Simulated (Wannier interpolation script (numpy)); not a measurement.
# Spin Hall conductivity of ZrIr

ZrIr in the cubic space group Pm3̄m; a = 3.318 Å. PBE with spin–orbit coupling in Quantum ESPRESSO, Wannier interpolation from 4 × 4 × 4 to 76 × 76 × 76 k-points, with Fermi occupations at 300 K. The component σ^z_xy gives the flow along x of spin along z when the field points along y; the unit is (ħ/e) S/cm, and numbers given in ħ/2e are twice as large. In this cubic crystal one number holds for every such set of perpendicular axes, up to the sign.

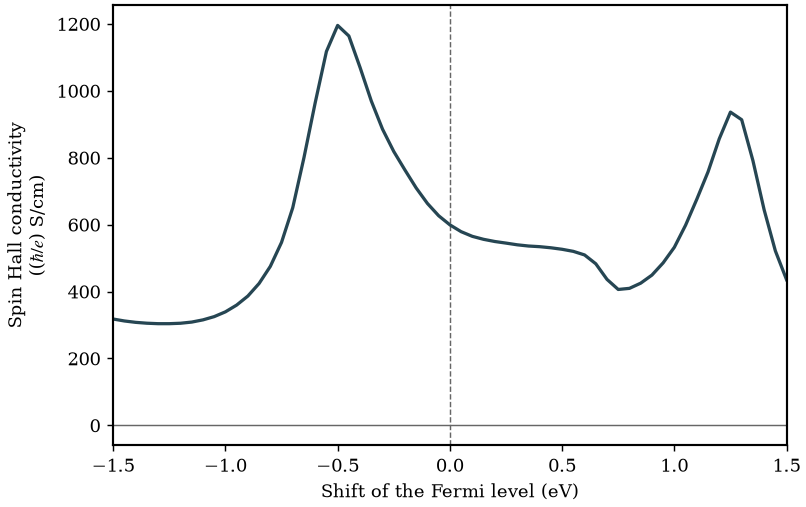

## Exercises

1. How large is the spin Hall conductivity at the Fermi level?
2. Does the sign change within the plot, and where?
3. Would a small change of filling matter?

## Answers

1. 599 (ħ/e) S/cm.
2. No.
3. Somewhat: within ±0.1 eV the value runs from 565 to 663 (ħ/e) S/cm.

The unnamed code, with its own potentials, gives 586 (ħ/e) S/cm for the same cell. Small kinks in the curve can come from the finite mesh. The horizontal axis shifts the Fermi level through fixed bands, a rough stand-in for doping or alloying. The sum holds the intrinsic contribution only, without scattering. Whether ZrIr has this structure at room temperature isn't tested here.

Unless a measurement is named, the values are calculated.

Measured cost of this study's runs, whether or not they are used above (PBE, spin-orbit, ZrIr, 2 atoms, cutoff 789.1 eV), on shared hosts:

| program | run | k-mesh | hardware | wall time |
| --- | --- | --- | --- | --- |
| Quantum ESPRESSO's pw.x | SCF | 6×6×6 | 2 MPI ranks of Arm Neoverse V1 | 28 s |
| Quantum ESPRESSO's pw.x | states at fixed density | 4×4×4 | 2 MPI ranks of Arm Neoverse V1 | 3 min |
| Wannier interpolation script | sums over meshes up to 76×76×76 | 4×4×4 | 2 threads of Arm Neoverse V1 | 51 s |

Each time is that of one step. Some steps read the files of earlier runs, which need not all be listed here.
